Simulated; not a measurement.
# Angle-resolved view of the (110) face of fcc Al (8-atom slab), part 3 of 3

Aim: the bands that angle-resolved photoemission would see on the (110) face of fcc Al (8-atom slab), and the vacuum level.

From the literature, measured:
- Work function, clean Al(110): 4.28 eV (quoted literature experimental value). Quoted in “Microstructure, Corrosion and Mechanical Properties of TiC Particles/Al-5Mg Composite Fillers for Tungsten Arc Welding of 5083 Aluminum Alloy”, 2019, pmc:6766326.

DFT, PBEsol, plane-wave PAW, scalar-relativistic; PAW set soft_1.

So far, work function, upper face (eV): step 3 (relaxing the atoms) 4.18; step 4 (layer-resolved bands, DOS and potential) 4.18.

## Step 5: Z+1 stand-in on atom 1

System of this step: Al31Si. The cell holds 32 atoms: 1 Si and 31 Al. Cell: a = 8.099 Å, b = 5.727 Å, c = 26.022 Å, α = 90.0°, β = 90.0°, γ = 90.0°. It derives from Al. Regions: L1, 4 atoms (1 Si and 3 Al); L2, 4 atoms (4 Al); L3, 4 atoms (4 Al); mid, 8 atoms (8 Al); rest, 12 atoms (12 Al). Vacuum lies along c.

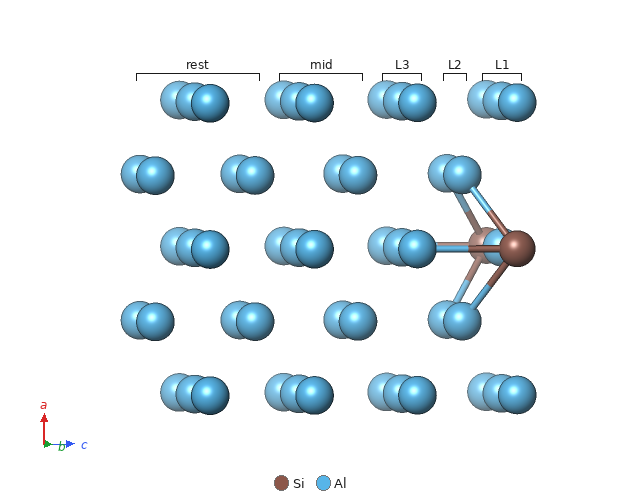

The cell of this step (silicon brown, aluminium blue). Some periodic images of atoms are drawn too.

An atom with a screened core hole acts much like the next element, so total energies with that element on different sites give core-level shifts. The cell is repeated 2×2×1 to part the stand-in from its images.

input.yaml reads:

```yaml
crystal:
  lattice:
    - [8.09922, 0.0, 0.0]
    - [0.0, 5.7270133844, 0.0]
    - [0.0, 0.0, 26.0222734226]
  atoms:
    - { symbol: Si, position: [0.5, 0.0, 0.6905669931] }
    - { symbol: Al, position: [0.5, 0.5, 0.6905669931] }
    - { symbol: Al, position: [1.0, 0.0, 0.6905669931] }
    - { symbol: Al, position: [1.0, 0.5, 0.6905669931] }
    - { symbol: Al, position: [0.25, 0.25, 0.6398284568] }
    - { symbol: Al, position: [0.25, 0.75, 0.6398284568] }
    - { symbol: Al, position: [0.75, 0.25, 0.6398284568] }
    - { symbol: Al, position: [0.75, 0.75, 0.6398284568] }
    - { symbol: Al, position: [0.5, 0.0, 0.5832309035] }
    - { symbol: Al, position: [0.5, 0.5, 0.5832309035] }
    - { symbol: Al, position: [1.0, 0.0, 0.5832309035] }
    - { symbol: Al, position: [1.0, 0.5, 0.5832309035] }
    - { symbol: Al, position: [0.25, 0.25, 0.527510151] }
    - { symbol: Al, position: [0.25, 0.75, 0.527510151] }
    - { symbol: Al, position: [0.75, 0.25, 0.527510151] }
    - { symbol: Al, position: [0.75, 0.75, 0.527510151] }
    - { symbol: Al, position: [0.5, 0.0, 0.472489849] }
    - { symbol: Al, position: [0.5, 0.5, 0.472489849] }
    - { symbol: Al, position: [1.0, 0.0, 0.472489849] }
    - { symbol: Al, position: [1.0, 0.5, 0.472489849] }
    - { symbol: Al, position: [0.25, 0.25, 0.4167690965] }
    - { symbol: Al, position: [0.25, 0.75, 0.4167690965] }
    - { symbol: Al, position: [0.75, 0.25, 0.4167690965] }
    - { symbol: Al, position: [0.75, 0.75, 0.4167690965] }
    - { symbol: Al, position: [0.5, 0.0, 0.3601715432] }
    - { symbol: Al, position: [0.5, 0.5, 0.3601715432] }
    - { symbol: Al, position: [1.0, 0.0, 0.3601715432] }
    - { symbol: Al, position: [1.0, 0.5, 0.3601715432] }
    - { symbol: Al, position: [0.25, 0.25, 0.3094330069] }
    - { symbol: Al, position: [0.25, 0.75, 0.3094330069] }
    - { symbol: Al, position: [0.75, 0.25, 0.3094330069] }
    - { symbol: Al, position: [0.75, 0.75, 0.3094330069] }
kpoints:
  mp_grid: { grid: [6, 8, 1] }
scf:
  occupations: { method: fermi_dirac, width: 0.05 }
  n_extra_bands: 10
hamiltonian:
  xc: pbesol
  pseudopotentials: { kind: paw, paw: { folder: soft_1 }, xc_functional: pbe }
output:
  forces: true
  write_potential: true
  volumetric_format: []
efield:
  axis: 3
  dipole_correction: true
```

The run is started by

```bash
$ dft run input.yaml --threads 8 --pin off --max-ram 22528MiB --backend cpu --events-out ev --progress --plain --runs-dir out
```

Numbers of over 12 decimals in the logs are rounded to 6 here.

The log of the run:

```text
[...]
Crystal: 32 atoms, lattice volume = 1207.026 Å³
Basis set: ecut = 420 eV, 23655 PW (Γ), exchange–correlation on 120×80×360 points (8 copies of the dense FFT grid, shifted against one another)
Bands: 59, of which v1, the nominal top of the filled ones, is band 49 counted from 1 (48 counted from 0)
Symmetry: 4 space group operations
[...]
k-points: 20 of 48
[...]
SCF iter   1: F=—  HF=-16880.671619 eV  |F-HF|=—  |Δ(HF+E_count)|=         —  Δρ=1.87e-2  dr2=4.12e1  ethr=3.10e-3  p=0.000 e·Å  D=1.04e-9 V/Å  ΔV_dip=-0.00 eV  dr2_dipole=1.13e-2  V_vac-E_F(+/−)=6.64/6.64 eV  ⟨swp⟩=10.6  Hψ=7559  notcnv=0
efield: sawtooth ramp at fractional position 0.9500 (placed from the atoms, in the widest stretch of the axis that holds none; the zero of the levels goes with the place), width 0.1000; the density the first Hamiltonian is built on has a dipole p = 0.000 e·Å; the dipole correction subtracts the counter field D = 1.04e-9 V/Å, which shifts the + side's vacuum level by -0.00 eV against the − side's; the planar-averaged density in the ramp window peaks in size at 1.2e-8 e/Å³
[...]
SCF iter   2: F=—  HF=-16875.996964 eV  |F-HF|=—  |Δ(HF+E_count)|=    4.67e0  Δρ=8.42e-3  dr2=2.60e0  ethr=3.10e-3  p=-0.057 e·Å  D=-8.53e-3 V/Å  ΔV_dip=0.22 eV  dr2_dipole=3.81e-2  V_vac-E_F(+/−)=4.04/3.82 eV  ⟨swp⟩=4.9  Hψ=3725  notcnv=0  defer=1
[...]
SCF iter   9: F=-16875.688414 eV  HF=-16875.688414 eV  |F-HF|=2.10e-8  |Δ(HF+E_count)|=   1.08e-7  Δρ=8.05e-7  dr2=2.46e-8  ethr=1.03e-10  p=-0.027 e·Å  D=-4.11e-3 V/Å  ΔV_dip=0.11 eV  dr2_dipole=5.33e-10  V_vac-E_F(+/−)=4.29/4.18 eV  ⟨swp⟩=22.1  Hψ=12525  notcnv=0
SCF 1 converged in 9 iterations: F = -16875.688414 eV  dr2 = 2.46e-8
[...]
SCF converged after 9 iterations
Free energy (F): -16875.688414 eV
[...]
Internal energy: -16875.566327 eV  (E = F + TS)
E sigma→0 (E₀):  -16875.627370 eV
Entropy (-TS):   -0.122087 eV (-3.815 meV/atom)
Fermi energy:    1.111013 eV
Dipole field:    D = -0.004121 V/Å  (p = -0.027489 e·Å, saw-weighted, corrected)
Work function:   Φ+ = 4.2889 eV   Φ− = 4.1817 eV
Levels:          The Fermi level and band energies are counted from a zero that moves with the ramp; work functions are not
[...]
--- Forces (eV/Å), atoms counted from 1 ---
  atom   1  Si     0.00000000     0.00000000    -0.73826371
  atom   2  Al     0.00000000     0.00000000    -0.01622887
  atom   3  Al     0.00000000     0.00000000    -0.03399378
  atom   4  Al     0.00000000     0.00000000    -0.02120996
  atom   5  Al     0.14030179    -0.06290393     0.05557303
  atom   6  Al     0.14030179     0.06290393     0.05557303
  atom   7  Al    -0.14030179    -0.06290393     0.05557303
  atom   8  Al    -0.14030179     0.06290393     0.05557303
  atom   9  Al     0.00000000     0.00000000     0.13591609
  atom  10  Al     0.00000000     0.00000000    -0.19006768
  atom  11  Al     0.00000000     0.00000000    -0.11305710
  atom  12  Al     0.00000000     0.00000000    -0.10575811
  atom  13  Al     0.00787809    -0.03343824     0.13563933
  atom  14  Al     0.00787809     0.03343824     0.13563933
  atom  15  Al    -0.00787809    -0.03343824     0.13563933
  atom  16  Al    -0.00787809     0.03343824     0.13563933
  atom  17  Al     0.00000000     0.00000000    -0.14147205
  atom  18  Al     0.00000000     0.00000000    -0.06806088
  atom  19  Al     0.00000000     0.00000000    -0.10360065
  atom  20  Al     0.00000000     0.00000000    -0.15978881
  atom  21  Al    -0.01417110    -0.00691371     0.11179117
  atom  22  Al    -0.01417110     0.00691371     0.11179117
  atom  23  Al     0.01417110    -0.00691371     0.11179117
  atom  24  Al     0.01417110     0.00691371     0.11179117
  atom  25  Al     0.00000000     0.00000000     0.04630390
  atom  26  Al     0.00000000     0.00000000     0.03104083
  atom  27  Al     0.00000000     0.00000000     0.04063366
  atom  28  Al     0.00000000     0.00000000     0.06737003
  atom  29  Al     0.00535013    -0.02458790     0.03955843
  atom  30  Al     0.00535013     0.02458790     0.03955843
  atom  31  Al    -0.00535013    -0.02458790     0.03955843
  atom  32  Al    -0.00535013     0.02458790     0.03955843
  max |Σ_I F_I| component: 1.07e-5 eV/Å
--- Band table (eV; the first three rows and the last of 20) ---
  k-point 0: bands = [... 45 lower, 0.1497, 0.2427, 0.5297, 0.7401, 0.8002, 1.4705, 1.6763, 1.8037, ... 6 higher]
  k-point 1: bands = [... 45 lower, 0.2085, 0.5922, 0.8850, 1.0368, 1.0738, 1.4315, 1.5314, 1.6406, ... 6 higher]
  k-point 2: bands = [... 45 lower, 0.4052, 0.6317, 0.7991, 0.8437, 1.0967, 1.1676, 1.4073, 1.7191, ... 6 higher]
  k-point 19: bands = [... 45 lower, 0.9160, 0.9844, 0.9898, 1.5429, 1.6527, 1.7825, 1.8291, 1.8297, ... 6 higher]
```

Run time: 31 s. Hardware: 8 threads of Arm Neoverse V1, shared host; peak memory 3.5 GiB.

This step gave:

```
free energy             : -16875.6884 eV
energy at zero smearing : -16875.6274 eV
smearing term TS        : 0.1221 eV
Fermi energy            : 1.111 eV
symmetry operations     : 4
```

## Step 6: Z+1 stand-in on atom 5

System of this step: Al31Si. The cell holds 32 atoms: 31 Al and 1 Si. Its edges and angles: a = 8.099 Å, b = 5.727 Å, c = 26.022 Å, α = 90.0°, β = 90.0°, γ = 90.0°. It derives from Al. Regions: L1, 4 atoms (4 Al); L2, 4 atoms (1 Si and 3 Al); L3, 4 atoms (4 Al); mid, 8 atoms (8 Al); rest, 12 atoms (12 Al). Vacuum lies along c.

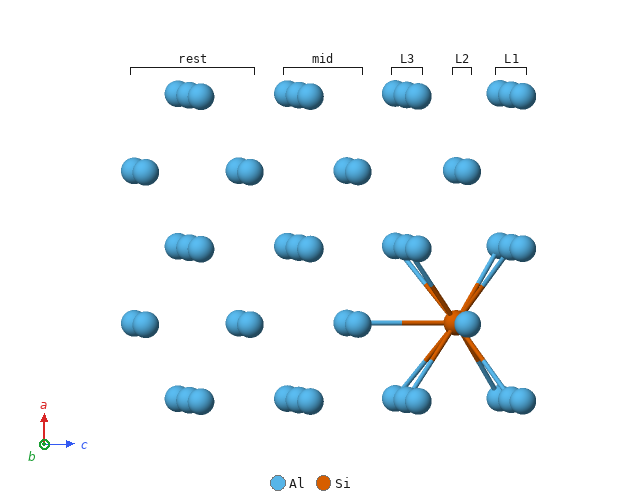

The cell of this step (aluminium blue, silicon orange). Bonds to atoms that aren't drawn are left out. Some periodic images of atoms are drawn too.

The same swap on atom 5.

Edit input.yaml of step 5 so:

```diff
@@ -6,3 +6,3 @@
   atoms:
-    - { symbol: Si, position: [0.5, 0.0, 0.6905669931] }
+    - { symbol: Al, position: [0.5, 0.0, 0.6905669931] }
     - { symbol: Al, position: [0.5, 0.5, 0.6905669931] }
@@ -10,3 +10,3 @@
     - { symbol: Al, position: [1.0, 0.5, 0.6905669931] }
-    - { symbol: Al, position: [0.25, 0.25, 0.6398284568] }
+    - { symbol: Si, position: [0.25, 0.25, 0.6398284568] }
     - { symbol: Al, position: [0.25, 0.75, 0.6398284568] }
```

The log of the run:

```text
[...]
Crystal: 32 atoms, lattice volume = 1207.026 Å³
Basis set: ecut = 420 eV, 23655 PW (Γ), exchange–correlation on 120×80×360 points (8 copies of the dense FFT grid, shifted against one another)
Bands: 59, of which v1, the nominal top of the filled ones, is band 49 counted from 1 (48 counted from 0)
Symmetry: 4 space group operations
[...]
k-point 0: bands = [... 45 lower, 0.2538, 0.2842, 0.4084, 0.6341, 0.8174, 1.4592, 1.7980, 1.9962, ... 6 higher]
  k-point 1: bands = [... 45 lower, 0.2178, 0.5454, 0.8977, 1.0771, 1.0943, 1.4406, 1.5219, 1.6562, ... 6 higher]
  k-point 2: bands = [... 45 lower, 0.4059, 0.6769, 0.7791, 0.8369, 1.0087, 1.1743, 1.3893, 1.6912, ... 6 higher]
  k-point 19: bands = [... 45 lower, 0.9573, 1.0047, 1.0069, 1.5646, 1.6703, 1.7860, 1.8350, 1.8516, ... 6 higher]
[key lines of the parts left out:]
SCF converged after 9 iterations
Free energy (F): -16875.505546 eV
Fermi energy:    1.143031 eV
Dipole field:    D = -0.001118 V/Å  (p = -0.007456 e·Å, saw-weighted, corrected)
Work function:   Φ+ = 4.2074 eV   Φ− = 4.1783 eV
```

The job ended after 32 s (8 threads; peak memory 3.5 GiB; 4.1 min of CPU time).

This step gave:

```
free energy             : -16875.5055 eV
energy at zero smearing : -16875.4450 eV
smearing term TS        : 0.1210 eV
Fermi energy            : 1.143 eV
```

## Step 7: Z+1 stand-in on atom 9

System of this step: Al31Si. The cell holds 32 atoms: 31 Al and 1 Si. Cell: a = 8.099 Å, b = 5.727 Å, c = 26.022 Å, α = 90.0°, β = 90.0°, γ = 90.0°. It derives from Al. Regions: L1, 4 atoms (4 Al); L2, 4 atoms (4 Al); L3, 4 atoms (1 Si and 3 Al); mid, 8 atoms (8 Al); rest, 12 atoms (12 Al). Vacuum lies along c.

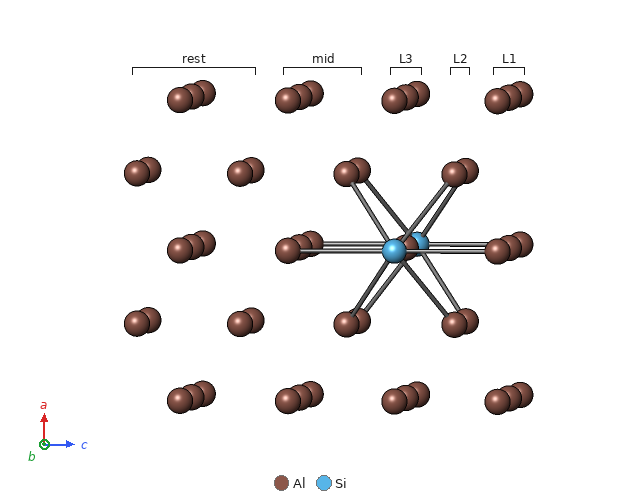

The cell of this step (aluminium brown, silicon blue). Some periodic images of atoms are drawn too.

The same swap on atom 9.

Edit input.yaml of step 6 so:

```diff
@@ -10,3 +10,3 @@
     - { symbol: Al, position: [1.0, 0.5, 0.6905669931] }
-    - { symbol: Si, position: [0.25, 0.25, 0.6398284568] }
+    - { symbol: Al, position: [0.25, 0.25, 0.6398284568] }
     - { symbol: Al, position: [0.25, 0.75, 0.6398284568] }
@@ -14,3 +14,3 @@
     - { symbol: Al, position: [0.75, 0.75, 0.6398284568] }
-    - { symbol: Al, position: [0.5, 0.0, 0.5832309035] }
+    - { symbol: Si, position: [0.5, 0.0, 0.5832309035] }
     - { symbol: Al, position: [0.5, 0.5, 0.5832309035] }
```

The log of the run:

```text
[...]
Crystal: 32 atoms, lattice volume = 1207.026 Å³
Basis set: ecut = 420 eV, 23655 PW (Γ), exchange–correlation on 120×80×360 points (8 copies of the dense FFT grid, shifted against one another)
Bands: 59, of which v1, the nominal top of the filled ones, is band 49 counted from 1 (48 counted from 0)
Symmetry: 4 space group operations
[...]
k-point 0: bands = [... 45 lower, 0.2302, 0.2821, 0.5137, 0.7569, 0.8259, 1.4644, 1.7061, 2.0823, ... 6 higher]
  k-point 1: bands = [... 45 lower, 0.2945, 0.5554, 1.0274, 1.0634, 1.0864, 1.4470, 1.5447, 1.5611, ... 6 higher]
  k-point 2: bands = [... 45 lower, 0.4875, 0.6825, 0.7870, 0.8010, 1.1629, 1.1785, 1.4156, 1.7212, ... 6 higher]
  k-point 19: bands = [... 45 lower, 0.9297, 1.0144, 1.0226, 1.5456, 1.7329, 1.8066, 1.8562, 1.8619, ... 6 higher]
[key lines of the parts left out:]
SCF converged after 9 iterations
Free energy (F): -16875.556922 eV
Fermi energy:    1.155582 eV
Dipole field:    D = 0.001484 V/Å  (p = 0.009897 e·Å, saw-weighted, corrected)
Work function:   Φ+ = 4.1549 eV   Φ− = 4.1935 eV
```

It took 31 s on 8 threads; peak memory 3.5 GiB.

Numbers from this step:

```
free energy             : -16875.5569 eV
energy at zero smearing : -16875.4979 eV
smearing term TS        : 0.1181 eV
Fermi energy            : 1.156 eV
```

## Step 8: Z+1 stand-in on atom 13

System of this step: Al31Si. The cell holds 32 atoms: 31 Al and 1 Si. Cell: a = 8.099 Å, b = 5.727 Å, c = 26.022 Å, α = 90.0°, β = 90.0°, γ = 90.0°. It derives from Al. Regions: L1, 4 atoms (4 Al); L2, 4 atoms (4 Al); L3, 4 atoms (4 Al); mid, 8 atoms (1 Si and 7 Al); rest, 12 atoms (12 Al). Vacuum lies along c.

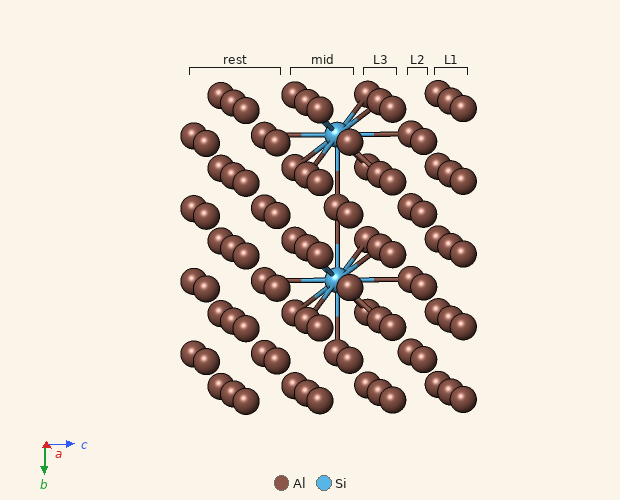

The cell of this step (aluminium brown, silicon blue). Bonds to atoms that aren't drawn are left out. 1×2×1 cells are drawn. Some periodic images of atoms are drawn too.

The same swap on atom 13.

Edit input.yaml of step 7 so:

```diff
@@ -14,3 +14,3 @@
     - { symbol: Al, position: [0.75, 0.75, 0.6398284568] }
-    - { symbol: Si, position: [0.5, 0.0, 0.5832309035] }
+    - { symbol: Al, position: [0.5, 0.0, 0.5832309035] }
     - { symbol: Al, position: [0.5, 0.5, 0.5832309035] }
@@ -18,3 +18,3 @@
     - { symbol: Al, position: [1.0, 0.5, 0.5832309035] }
-    - { symbol: Al, position: [0.25, 0.25, 0.527510151] }
+    - { symbol: Si, position: [0.25, 0.25, 0.527510151] }
     - { symbol: Al, position: [0.25, 0.75, 0.527510151] }
```

The log of the run:

```text
[...]
Crystal: 32 atoms, lattice volume = 1207.026 Å³
Basis set: ecut = 420 eV, 23655 PW (Γ), exchange–correlation on 120×80×360 points (8 copies of the dense FFT grid, shifted against one another)
Bands: 59, of which v1, the nominal top of the filled ones, is band 49 counted from 1 (48 counted from 0)
Symmetry: 4 space group operations
[...]
k-point 0: bands = [... 45 lower, 0.2402, 0.2799, 0.5258, 0.6960, 0.8252, 1.5089, 1.7582, 2.0164, ... 6 higher]
  k-point 1: bands = [... 45 lower, 0.2083, 0.6178, 0.9953, 1.0771, 1.0895, 1.4259, 1.5734, 1.5842, ... 6 higher]
  k-point 2: bands = [... 45 lower, 0.4259, 0.7203, 0.7855, 0.8327, 1.1278, 1.1709, 1.4794, 1.7362, ... 6 higher]
  k-point 19: bands = [... 45 lower, 0.9869, 1.0080, 1.0181, 1.5845, 1.8072, 1.8278, 1.8530, 1.8958, ... 6 higher]
[key lines of the parts left out:]
SCF converged after 9 iterations
Free energy (F): -16875.531354 eV
Fermi energy:    1.148322 eV
Dipole field:    D = 0.000308 V/Å  (p = 0.002055 e·Å, saw-weighted, corrected)
Work function:   Φ+ = 4.1796 eV   Φ− = 4.1876 eV
```

It took 31 s on 8 threads; peak memory 3.5 GiB.

Numbers from this step:

- free energy: -16875.5314 eV
- energy at zero smearing: -16875.4724 eV
- smearing term TS: 0.1179 eV
- Fermi energy: 1.148 eV

## Step 9: Shifts from the Z+1 runs

An atom with a screened core hole acts like the next element, so the difference of two such total energies is the shift between the two sites; positive is more bound. Shifts count from the last listed atom of each element.

```
atom   region  replaced by  shell meant  free energy (eV)  shift (eV)
 Al1  layer 1           Si           2p        -16875.688       -0.16
 Al5  layer 2           Si           2p        -16875.506       +0.03
 Al9  layer 3           Si           2p        -16875.557       -0.03
Al13   middle           Si           2p        -16875.531       +0.00
```

The stand-in's nearest image is 5.7 Å away. The method gives no absolute levels and the same shift for every shell of an atom.

## Step 10: Outcome

```
work function                                                   : 4.18 eV
Al core shifts among the listed atoms, from the last listed one : -0.16 to +0.03 eV
```

What this shows: The Fermi level of the (110) face of fcc Al (8-atom slab) lies 4.18 eV below the vacuum. No level with weight over 0.3 between −3.0 and 2.5 eV at the labelled points has over 36 % of its weight in the top region and under 6 % in the middle, the test used here for a surface state; levels near these limits can still be surface states of a thicker slab. Core shifts by the Z+1 route: Al -0.16 to +0.03 eV. Among the sites run, the most bound Al 2p level is that of Al5 (layer 2), bonded to 11 Al; the least bound, 0.18 eV shallower, that of Al1 (layer 1), bonded to 7 Al. At 21.2 eV the valence spectrum has its highest listed peaks within 10.8 eV at 0.8 eV (Al 3s), 3.0 eV (Al 3s) and 4.3 eV (Al 3s). At 1486.7 eV the valence spectrum has its highest listed peaks within 12.2 eV at 0.8 eV (Al 3s), 3.0 eV (Al 3s) and 4.3 eV (Al 3s). The shell named is the one with most of the intensity, cross sections included, not always the one with most states there. In the main run, from 1486.7 eV towards hard X-rays the Al 3s share grows by 11 points, as its cross section falls more slowly with photon energy than those of the shells it gains on. Against experiment, the work function is 4.18 eV here and 4.28 eV measured (quoted in “Microstructure, Corrosion and Mechanical Properties of TiC Particles/Al-5Mg Composite Fillers for Tungsten Arc Welding of 5083 Aluminum Alloy”, 2019, pmc:6766326), 0.10 eV lower in the calculation. Small or evenly spaced maxima in the DOS and spectra can be ripples of the k-mesh or the slab's few quantum-well levels. The slab's own atoms span 9.9 Å, so bulk bands appear as a few quantum-well levels, and states of the two faces can mix.

[Logs are printed without paths, hosts, clocks, repeated set-up lines and the standing remarks that a program may print on its own settings, such as how far it seeks lower states.]

[Hosts, paths, dates, database ids (printed as entryN), source tags and the programs' standing remarks are cut or masked in the printed files.]

[Maps of the electrostatic potential energy from the program leave out the sawtooth potential of an applied field or a dipole correction, so their vacuum need not be flat; work functions include it.]
